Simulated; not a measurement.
**TaAgS3: a Ta atom hops into a vacancy**

One Ta atom is taken out of a 2×1×1 supercell of TaAgS3. How high is the barrier for its neighbour Ta17, 3.39 Å away, to move into the hole? The program relaxes both ends, then the band.

Method: DFT PBE, plane waves, PAW, scalar-relativistic, no spin polarisation.

### 1 The system as given

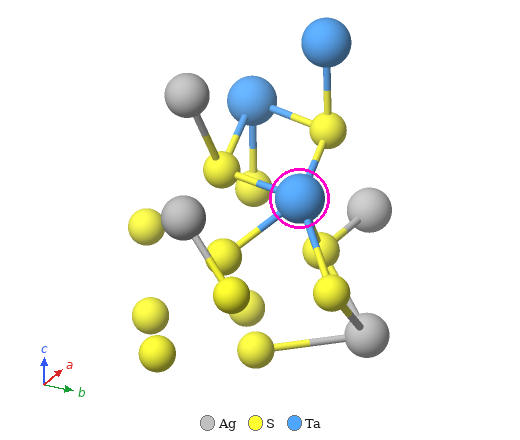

Start, viewed from a free direction; silver light grey, sulfur yellow, tantalum blue. Each atom of the cell is drawn once, at one copy chosen for all pictures, so bonds across the cell's faces may be missing. Ringed: Ta17.

The empty site lies at (3.46, -3.73, -4.03) Å, and Ta17 starts at (6.85, -3.73, -4.04) Å. All atoms were shaken by about 0.02 Å to break the symmetry.

As a file:

```xyz
19
Lattice="6.8568 0.0000 0.0000 1.7142 -7.1405 0.0000 0.0000 0.0000 -7.8700" Properties=species:S:1:pos:R:3 pbc="T T T"
Ag    3.4573   -0.0200   -5.9093
Ag    1.7185   -7.0976   -1.9640
S     3.4387   -1.5247   -0.1217
S     1.7393   -5.6066   -4.0729
S     3.4143   -4.6623   -6.6012
S     1.7382   -2.5032   -2.6366
Ta    1.6824   -3.3959   -0.0748
S     3.4232   -4.7209   -1.4789
S     1.7496   -2.3696   -5.4022
Ag    6.8872   -0.0579   -5.8862
Ag    5.0917   -7.1345   -1.9640
S     6.8286   -1.5370   -0.1307
S     5.1536   -5.6121   -4.0301
S     6.8531   -4.6401   -6.5543
S     5.1347   -2.4665   -2.6361
Ta    5.1302   -3.3992   -0.0917
Ta    6.8461   -3.7338   -4.0403
S     6.8521   -4.7559   -1.4281
S     5.1405   -2.4088   -5.3798
```

### 2 Relaxing the ends and the band

crystal.atoms is the first end and neb.final_atoms the second, which differs in Ta17 alone.

Input file input.yaml:

```yaml
crystal:
  lattice:
    - [6.856754, -2.4e-07, 0.0]
    - [1.71418825, -7.14053006, 0.0]
    - [0.0, 0.0, -7.869981]
  atoms:
    - { symbol: Ag, position: [0.50351726, 0.00279508, 0.75086048] }
    - { symbol: Ag, position: [0.00212559, 0.99398742, 0.24955309] }
    - { symbol: S, position: [0.44812299, 0.21352672, 0.01546825] }
    - { symbol: S, position: [0.05736508, 0.78517724, 0.51752857] }
    - { symbol: S, position: [0.33470782, 0.65293968, 0.83878822] }
    - { symbol: S, position: [0.16586853, 0.35056254, 0.33501929] }
    - { symbol: Ta, position: [0.12647492, 0.47557929, 0.00950879] }
    - { symbol: S, position: [0.33396508, 0.66113544, 0.18791397] }
    - { symbol: S, position: [0.17219684, 0.33184537, 0.68643234] }
    - { symbol: Ag, position: [1.00241026, 0.00811439, 0.74793531] }
    - { symbol: Ag, position: [0.49280001, 0.99915564, 0.24955041] }
    - { symbol: S, position: [0.94207995, 0.21525547, 0.0166058] }
    - { symbol: S, position: [0.55512832, 0.78595026, 0.51208007] }
    - { symbol: S, position: [0.83700297, 0.64983121, 0.83281855] }
    - { symbol: S, position: [0.66249012, 0.34542226, 0.3349541] }
    - { symbol: Ta, position: [0.62918034, 0.4760429, 0.01164628] }
    - { symbol: Ta, position: [0.86771593, 0.52290881, 0.51338473] }
    - { symbol: S, position: [0.83280737, 0.66604263, 0.18145809] }
    - { symbol: S, position: [0.6653662, 0.33734202, 0.68358795] }
kpoints:
  mp_grid: { grid: [2, 2, 2] }
magnetization:
  spin_polarized: false
scf:
  occupations: { method: fermi_dirac, width: 0.1 }
hamiltonian:
  pseudopotentials: { kind: paw }
  xc: pbe
basis:
  ecutwfc: 420
neb:
  images: 3
  relax_end_points: true
  climbing: true
  f_tol: 0.1
  max_iterations: 40
  order_check: false
  final_atoms:
    - { symbol: Ag, position: [0.50351726, 0.00279508, 0.75086048] }
    - { symbol: Ag, position: [0.00212559, 0.99398742, 0.24955309] }
    - { symbol: S, position: [0.44812299, 0.21352672, 0.01546825] }
    - { symbol: S, position: [0.05736508, 0.78517724, 0.51752857] }
    - { symbol: S, position: [0.33470782, 0.65293968, 0.83878822] }
    - { symbol: S, position: [0.16586853, 0.35056254, 0.33501929] }
    - { symbol: Ta, position: [0.12647492, 0.47557929, 0.00950879] }
    - { symbol: S, position: [0.33396508, 0.66113544, 0.18791397] }
    - { symbol: S, position: [0.17219684, 0.33184537, 0.68643234] }
    - { symbol: Ag, position: [1.00241026, 0.00811439, 0.74793531] }
    - { symbol: Ag, position: [0.49280001, 0.99915564, 0.24955041] }
    - { symbol: S, position: [0.94207995, 0.21525547, 0.0166058] }
    - { symbol: S, position: [0.55512832, 0.78595026, 0.51208007] }
    - { symbol: S, position: [0.83700297, 0.64983121, 0.83281855] }
    - { symbol: S, position: [0.66249012, 0.34542226, 0.3349541] }
    - { symbol: Ta, position: [0.62918034, 0.4760429, 0.01164628] }
    - { symbol: Ta, position: [0.37345993, 0.52291814, 0.5123889] }
    - { symbol: S, position: [0.83280737, 0.66604263, 0.18145809] }
    - { symbol: S, position: [0.6653662, 0.33734202, 0.68358795] }
```

Launch:

```sh
dft run input.yaml --threads 4 --pin off --max-ram 8192MiB --backend cpu --events-out ev --progress --plain --runs-dir out
```

Output:

```text
Warning: neb: disabling space-group detection — the band's intermediate images generally break the endpoint symmetry, so no spatial operation reduces the k-mesh or symmetrises the density, except that a semilocal band can use its path's symmetry ahead of convergence; time reversal is kept, so that k and −k are solved as one point where they differ and the mesh holds both, and exact exchange and, on two spinor components, a DFT+U term hold to it where the run has them: on two components no moment then forms, and a state that bears one, which a typed moment (crystal.atoms[].spin; refused beside efield: under a hybrid functional) reaches, can lie lower, under hf by electronvolts; crystal.symmetry.detect: false (a key that needs symmetry detection or time reversal refuses this as the deck is read) with time_reversal: false beside it drops time reversal too
Warning: RAYON_NUM_THREADS=4 ignored (pool sized by the plan → 4); use --threads N
Engine: dft, aarch64-unknown-linux-gnu
Pseudopotentials: kind: paw
Pseudopotential: Ag, paw, valence charge 19, recommended cutoff 420 eV (normal), Ag.paw
Pseudopotential: S, paw, valence charge 6, recommended cutoff 420 eV (normal), S.paw
Pseudopotential: Ta, paw, valence charge 13, recommended cutoff 420 eV (normal), Ta.paw
Functional definition: PBE
  parameter kappa = 0.804
  parameter beta = 0.06672455060314922
  exchange = pbe_x(kappa = kappa, mu = beta*pi^2/3)
  correlation = pbe_c(beta = beta)
parallel-image band execution: 3 concurrent image workers
NEB image 0
Crystal: 19 atoms, lattice volume = 385.321 Å³
Basis set: ecut = 420 eV, 7547 PW (Γ), exchange–correlation on 96×100×108 points (8 copies of the dense FFT grid, shifted against one another)
Bands: 113, of which v1, the nominal top of the filled ones, is band 94 counted from 1 (93 counted from 0)
Symmetry: 1 space group operations
k-points: 8
Non-local potential: Ag, projectors of the file, l = 0: 3, l = 1: 2, l = 2: 2, l = 3: 1
Non-local potential: S, projectors of the file, l = 0: 2, l = 1: 2, l = 2: 2
Non-local potential: Ta, projectors of the file, l = 0: 3, l = 1: 2, l = 2: 2, l = 3: 1
PAW form: soft (Blöchl's): semilocal exchange-correlation on the pseudo side does not see the compensation charge
PAW one-centre angular grid: Ag, 590 points (default); XC on 64 Gauss nodes
PAW one-centre angular grid: S, 110 points (default); XC on 64 Gauss nodes
PAW one-centre angular grid: Ta, 590 points (default); XC on 64 Gauss nodes
Initial density: superposition of atomic densities (neutral atoms: chi_scale 0, normalization atom), corrected by the library's trained network
Initial wavefunctions: pseudopotential atomic-orbital guess
Functional: x = pbe(κ = 0.804, μ = 0.2195149727645171), c = pbe(β = 0.06672455060314922)
SCF iter   1: F=—  HF=-70990.187159 eV  |F-HF|=—  |Δ(HF+E_count)|=         —  Δρ=5.90e-3  dr2=1.78e-1  ethr=1.77e-3  ⟨swp⟩=5.5  Hψ=3276  notcnv=0  defer=6
preconditioner: auto → LDOS  [metal: Δε(μ)=0.127 eV  Ē_g=7.481 eV  σ=0.100 eV  W_gap=0.31  n_scr=96 (ndim 8)  ℏωp=21.7 eV  f_vac=0.026  D(μ)=7.64/eV (n_scr^D=44)  β→1.0]
SCF iter   2: F=—  HF=-70990.181626 eV  |F-HF|=—  |Δ(HF+E_count)|=   5.53e-3  Δρ=2.65e-3  dr2=5.43e-2  ethr=9.51e-5  ⟨swp⟩=2.0  Hψ=1607  notcnv=0  defer=17
SCF iter   3: F=—  HF=-70990.173034 eV  |F-HF|=—  |Δ(HF+E_count)|=   8.59e-3  Δρ=1.06e-3  dr2=1.05e-2  ethr=2.91e-5  ⟨swp⟩=2.0  Hψ=1422  notcnv=0  defer=17
SCF iter   4: F=—  HF=-70990.171502 eV  |F-HF|=—  |Δ(HF+E_count)|=   1.53e-3  Δρ=2.82e-4  dr2=7.37e-4  ethr=5.59e-6  ⟨swp⟩=2.0  Hψ=1282  notcnv=0  defer=17
SCF iter   5: F=—  HF=-70990.171365 eV  |F-HF|=—  |Δ(HF+E_count)|=   1.37e-4  Δρ=8.50e-5  dr2=6.28e-5  ethr=3.94e-7  ⟨swp⟩=2.0  Hψ=1307  notcnv=0  defer=17
SCF iter   6: F=—  HF=-70990.171915 eV  |F-HF|=—  |Δ(HF+E_count)|=   5.50e-4  Δρ=3.05e-5  dr2=6.56e-6  ethr=3.36e-8  ⟨swp⟩=2.0  Hψ=1326  notcnv=0  defer=12
SCF iter   7: F=—  HF=-70990.171915 eV  |F-HF|=—  |Δ(HF+E_count)|=   3.60e-7  Δρ=1.42e-5  dr2=1.67e-6  ethr=3.51e-9  ⟨swp⟩=2.0  Hψ=1273  notcnv=0  defer=12
SCF iter   8: F=—  HF=-70990.171915 eV  |F-HF|=—  |Δ(HF+E_count)|=   6.24e-8  Δρ=5.73e-6  dr2=2.99e-7  ethr=8.91e-10  ⟨swp⟩=2.0  Hψ=1286  notcnv=0  defer=12
SCF iter   9: F=-70990.171915 eV  HF=-70990.171915 eV  |F-HF|=3.07e-8  |Δ(HF+E_count)|=   4.23e-8  Δρ=2.31e-6  dr2=4.11e-8  ethr=5.35e-11  ⟨swp⟩=4.0  Hψ=2890  notcnv=0
SCF 1 converged in 9 iterations: F = -70990.171915 eV  dr2 = 4.11e-8
NSCF: frozen V_eff on 8 k-points
NEB image 4
[... 10 lines left out ...]
SCF 2 converged in 9 iterations: F = -70990.277760 eV  dr2 = 6.03e-8
NSCF: frozen V_eff on 8 k-points
NEB end point (image 0): max|allowed force component| = 1.300e0 eV/Å (the criterion of neb.relax_end_points is 2.000e-2)
NEB end point (image 4): max|allowed force component| = 1.146e0 eV/Å (the criterion of neb.relax_end_points is 2.000e-2)
NEB image 0, for its relaxation
[... 7 lines left out ...]
```

### 3 The log goes on

The log, continued:

```text
SCF 3 converged in 3 iterations: F = -70990.171915 eV  dr2 = 7.30e-9
NEB image 0, for its relaxation
[... 12 lines left out ...]
SCF 4 converged in 10 iterations: F = -70990.899521 eV  dr2 = 2.00e-8
NEB image 0, for its relaxation
[... 11 lines left out ...]
SCF 5 converged in 10 iterations: F = -70991.334305 eV  dr2 = 5.41e-8
NEB image 0, for its relaxation
[... 11 lines left out ...]
SCF 6 converged in 9 iterations: F = -70991.409613 eV  dr2 = 6.42e-8
NEB image 0, for its relaxation
[... 9 lines left out ...]
SCF 7 converged in 8 iterations: F = -70991.715572 eV  dr2 = 9.95e-8
NEB image 0, for its relaxation
[... 10 lines left out ...]
SCF 8 converged in 9 iterations: F = -70991.781527 eV  dr2 = 7.06e-8
NEB image 0, for its relaxation
[... 11 lines left out ...]
SCF 9 converged in 10 iterations: F = -70991.779979 eV  dr2 = 3.01e-8
NEB image 0, for its relaxation
[... 10 lines left out ...]
SCF 10 converged in 9 iterations: F = -70991.791618 eV  dr2 = 9.99e-8
NEB image 0, for its relaxation
[... 8 lines left out ...]
SCF 11 converged in 7 iterations: F = -70991.792351 eV  dr2 = 7.84e-8
NEB image 0
[... 4 lines left out ...]
SCF 12 converged in 2 iterations: F = -70991.792351 eV  dr2 = 7.58e-8
NSCF: frozen V_eff on 8 k-points
NEB end point (image 0): relaxed in 75 SCF iterations, 1.620436 eV lower, largest move of an atom 0.710 Å; not tested for a saddle point
NEB image 4, for its relaxation
[... 5 lines left out ...]
SCF 13 converged in 3 iterations: F = -70990.277760 eV  dr2 = 1.12e-8
NEB image 4, for its relaxation
[... 13 lines left out ...]
SCF 14 converged in 11 iterations: F = -70990.940000 eV  dr2 = 2.73e-8
NEB image 4, for its relaxation
[... 11 lines left out ...]
SCF 15 converged in 10 iterations: F = -70991.382076 eV  dr2 = 6.39e-8
NEB image 4, for its relaxation
[... 11 lines left out ...]
SCF 16 converged in 9 iterations: F = -70991.428112 eV  dr2 = 4.72e-8
NEB image 4, for its relaxation
[... 9 lines left out ...]
SCF 17 converged in 8 iterations: F = -70991.716430 eV  dr2 = 8.19e-8
NEB image 4, for its relaxation
[... 10 lines left out ...]
SCF 18 converged in 9 iterations: F = -70991.779556 eV  dr2 = 5.47e-8
NEB image 4, for its relaxation
[... 10 lines left out ...]
SCF 19 converged in 9 iterations: F = -70991.786727 eV  dr2 = 3.56e-8
NEB image 4, for its relaxation
[... 9 lines left out ...]
SCF 20 converged in 8 iterations: F = -70991.790922 eV  dr2 = 8.67e-8
NEB image 4, for its relaxation
[... 9 lines left out ...]
SCF 21 converged in 8 iterations: F = -70991.792265 eV  dr2 = 3.11e-8
NEB image 4
[... 4 lines left out ...]
SCF 22 converged in 2 iterations: F = -70991.792265 eV  dr2 = 3.59e-8
NSCF: frozen V_eff on 8 k-points
NEB end point (image 4): relaxed in 75 SCF iterations, 1.514505 eV lower, largest move of an atom 0.681 Å; not tested for a saddle point
NEB image 1
[... 10 lines left out ...]
SCF 23 converged in 9 iterations: F = -70988.370823 eV  dr2 = 3.83e-8
NEB image 2
[... 9 lines left out ...]
SCF 24 converged in 8 iterations: F = -70981.630226 eV  dr2 = 4.84e-8
NEB image 3
[... 10 lines left out ...]
SCF 25 converged in 9 iterations: F = -70988.177476 eV  dr2 = 1.68e-8
NEB iter   1: max|band force component| = 1.754e1 eV/Å  barrier→ = 10.1621 eV  barrier← = 10.1620 eV  Δτ_max = 0.2000 Å  (48 SCF iters)
[... from here on, the SCF cycles and remarks between the steps are left out, and one step in 2 is shown ...]
NEB iter   2: max|band force component| = 6.637e0 eV/Å  barrier→ = 6.3484 eV  barrier← = 6.3483 eV  Δτ_max = 0.1962 Å  (28 SCF iters)
NEB iter   4: max|band force component| = 7.304e-1 eV/Å  barrier→ = 3.6773 eV  barrier← = 3.6773 eV  Δτ_max = 0.1950 Å  (27 SCF iters)
NEB iter   6: max|band force component| = 5.297e-1 eV/Å  barrier→ = 3.8023 eV  barrier← = 3.8022 eV  Δτ_max = 0.1973 Å  (23 SCF iters)
NEB iter   8: max|band force component| = 1.654e0 eV/Å  barrier→ = 3.7132 eV  barrier← = 3.7131 eV  CI = image 2  Δτ_max = 0.1903 Å  (23 SCF iters)
NEB iter  10: max|band force component| = 9.063e-1 eV/Å  barrier→ = 3.5215 eV  barrier← = 3.5214 eV  CI = image 2  Δτ_max = 0.1936 Å  (26 SCF iters)
NEB iter  12: max|band force component| = 4.733e-1 eV/Å  barrier→ = 3.1950 eV  barrier← = 3.1949 eV  CI = image 2  Δτ_max = 0.1972 Å  (26 SCF iters)
NEB iter  14: max|band force component| = 7.164e-1 eV/Å  barrier→ = 2.6836 eV  barrier← = 2.6835 eV  CI = image 2  Δτ_max = 0.1978 Å  (26 SCF iters)
NEB iter  16: max|band force component| = 9.441e-1 eV/Å  barrier→ = 2.0921 eV  barrier← = 2.0920 eV  CI = image 2  Δτ_max = 0.2000 Å  (27 SCF iters)
NEB iter  18: max|band force component| = 3.093e0 eV/Å  barrier→ = 2.3433 eV  barrier← = 2.3432 eV  CI = image 2  Δτ_max = 0.2000 Å  (24 SCF iters)
NEB iter  20: max|band force component| = 1.258e0 eV/Å  barrier→ = 2.2086 eV  barrier← = 2.2085 eV  CI = image 2  Δτ_max = 0.0890 Å  (25 SCF iters)
NEB iter  22: max|band force component| = 5.142e-1 eV/Å  barrier→ = 1.9260 eV  barrier← = 1.9259 eV  CI = image 2  Δτ_max = 0.2000 Å  (24 SCF iters)
NEB iter  24: max|band force component| = 2.287e-1 eV/Å  barrier→ = 1.8048 eV  barrier← = 1.8047 eV  CI = image 2  Δτ_max = 0.0712 Å  (23 SCF iters)
NEB iter  26: max|band force component| = 1.795e0 eV/Å  barrier→ = 1.8811 eV  barrier← = 1.8810 eV  CI = image 2  Δτ_max = 0.0988 Å  (25 SCF iters)
NEB iter  28: max|band force component| = 6.550e-2 eV/Å  barrier→ = 1.8025 eV  barrier← = 1.8024 eV  CI = image 2  Δτ_max = 0.0000 Å  (23 SCF iters)
SCF converged after 8 iterations
Free energy (F): -70989.989896 eV
Harris-Foulkes:  -70989.989896 eV  (|F-HF|=3.37e-8)
Internal energy: -70989.793390 eV  (E = F + TS)
E sigma→0 (E₀):  -70989.891643 eV
Entropy (-TS):   -0.196506 eV (-10.342 meV/atom)
Fermi energy:    9.375541 eV
--- Per-component energies (eV) ---
  E_band       = -2045.143834
  E_kinetic    = 4485.094141
  E_local      = -19090.323524  (includes V_loc(G=0)·N_el)
  E_nonlocal   = 714.751195
  E_hartree    = 8244.983929
  E_xc         = -2554.923872
  E_vxc        = -2593.903516  (∫ρ·V_xc dr)
  E_paw        = -48005.561665  (= ΣΔE_a)
  E_vpaw       = -2050.733780  (= ΣTr[D̂ρ^β])
  E_aug_tail   = 0.001737  (compensation charges beyond the density's cutoff)
  E_ewald      = -14783.815331
  E_smearing   = -0.196506  (= −TS)
  E_closure    = 0.000000  (closes the sum)
  Σ components = -70989.989896   (vs F -70989.989896, Δ=0.00e0)
--- Forces (eV/Å), atoms counted from 1 ---
  atom   1  Ag     0.01182560     0.02136097     0.01708965
  atom   2  Ag    -0.00576630    -0.00457991    -0.00535686
  atom   3  S      0.01000166     0.02071517    -0.00026829
  atom   4  S      0.02969999     0.05402055     0.00065687
  atom   5  S      0.01846272    -0.00491058    -0.04667868
  atom   6  S      0.00815189     0.00405010     0.00147836
  atom   7  Ta    -0.03104207     0.05202285    -0.00190025
  atom   8  S      0.01861482    -0.02064789     0.04174568
  atom   9  S      0.00211183     0.00623300    -0.00278055
  atom  10  Ag    -0.00964125    -0.00914039     0.00769882
  atom  11  Ag     0.00802198     0.01922685    -0.01545301
  atom  12  S     -0.00145775    -0.01017237     0.00119636
  atom  13  S     -0.05233281     0.00248384    -0.00433272
  atom  14  S      0.00096523    -0.01092627    -0.02259707
  atom  15  S      0.02329800    -0.01160573    -0.00590954
  atom  16  Ta    -0.02128872    -0.01916716    -0.00195513
  atom  17  Ta    -0.04687546    -0.08020236     0.00799498
  atom  18  S      0.00382747     0.00397017     0.02151651
  atom  19  S      0.03349601    -0.01275150     0.00784869
  max |Σ_I F_I| component: 7.28e-5 eV/Å
--- Band table (eV; the first three rows and the last of 8) ---
[... 4 lines left out ...]
this run last wrote the band of iteration 28 to <dir>
--- NEB band (5 images, 28 band iterations, 719 SCF iterations, 150 more in tests of the images' electronic states and relaxations of end points) ---
  forward barrier  = 1.802455 eV
  backward barrier = 1.802369 eV
  lagrangian_above_aufbau_ev (what the smearing adds, to first order; not taken off the barriers): saddle image -0.107629 eV, end points -0.140519 and -0.141271 eV
  climbing image's point = of an order that was not read
  energies are F+E_penalty+E_count in eV, relative to image 0
  image     s (Å)  Δ vs image 0  max|band force component| (eV/Å)
      0    0.0000      0.000000                                 —
      1    2.1342      0.646357                          2.689e-2
  *   2    4.2685      1.802455                          6.550e-2
      3    5.9171      1.292915                          4.917e-2
      4    7.5657      0.000086                                 —
  climbing-image geometry (image 2):
  cell:  # Å, volume = 385.3210 Å³
    - [6.856754, -2.4e-7, 0.0]
    - [1.71418825, -7.14053006, 0.0]
    - [0.0, 0.0, -7.869981]
  atoms:
    - { symbol: Ag, position: [0.46749376976256357, 0.04998949083014912, 0.6900070799412945] }
    - { symbol: Ag, position: [-0.035436821220774045, 1.048773272686129, 0.32679899852676475] }
    - { symbol: S, position: [0.4352499897485385, 0.16826636477894846, 0.00930964562654158] }
    - { symbol: S, position: [0.28551554564505943, 0.7455511313509868, 0.506793251880765] }
    - { symbol: S, position: [0.291533553615026, 0.6477366577328237, 0.8770072808583145] }
    - { symbol: S, position: [0.15076846460455606, 0.2987554182253819, 0.3175061643161456] }
    - { symbol: Ta, position: [0.11567562968793019, 0.4085488730781015, 0.009448737298359025] }
    - { symbol: S, position: [0.2920531563354848, 0.6503887537520765, 0.13929540004706317] }
    - { symbol: S, position: [0.15040049269612188, 0.2983197662179705, 0.7010544627887284] }
    - { symbol: Ag, position: [0.9669257745802092, 0.046487078335287355, 0.6934297014566574] }
    - { symbol: Ag, position: [0.4630212456097181, 1.0440937339311798, 0.3279223575986878] }
    - { symbol: S, position: [0.9143241069890701, 0.16882268368054393, 0.009353362001979537] }
    - { symbol: S, position: [0.768638754597688, 0.8628543698797981, 0.5101037552496446] }
    - { symbol: S, position: [0.8116732242201898, 0.6447174804026885, 0.8768139377890443] }
    - { symbol: S, position: [0.6367948261855355, 0.3526706508484141, 0.3191321566553482] }
    - { symbol: Ta, position: [0.6060690242017002, 0.44144054254156556, 0.009616099630592108] }
    - { symbol: Ta, position: [0.6102648681890552, 0.597665185239546, 0.5072719093375713] }
    - { symbol: S, position: [0.8139017540902368, 0.6424091587945651, 0.14475391609841687] }
    - { symbol: S, position: [0.6393302204620905, 0.3561284226938436, 0.6989781578980816] }
```

It took 12 min on 4 threads of Arm Neoverse V1, shared host; peak memory 2 GiB.

[end of part 1 of 2]
